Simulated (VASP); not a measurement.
# Structure of MgO

Periclase (MgO) in the cubic space group Fm3̄m, with a = 4.145 Å. This is the relaxed structure, by LDA in VASP.

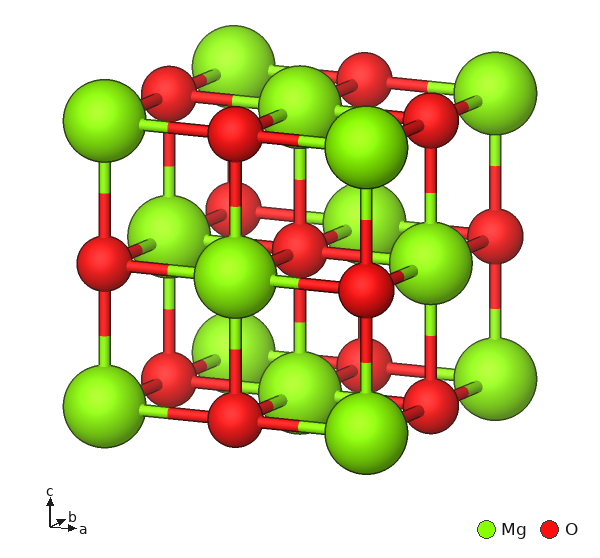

The picture shows more atoms than one cell owns: a corner is shared by eight cells, an edge by four and a face by two. That gives:

```
element        place  drawn  share of each  atoms
     Mg  at a corner      8            1/8      1
     Mg    on a face      6            1/2      3
      O   on an edge     12            1/4      3
      O       inside      1              1      1
```

So the cell holds 4 Mg and 4 O, which is four formula units of MgO.

Its volume is 71.22 Å³ and the atoms in it weigh 161.22 u, so the density is 161.22 × 1.6605 / 71.22 = 3.76 g/cm³.

Cost of the run (VASP, cell relaxation, LDA, MgO, 2 atoms, k-mesh 8×8×8, cutoff 520 eV): 2.4 s of wall time on 4 MPI ranks of Intel Xeon 6975P-C (Granite Rapids), shared host.
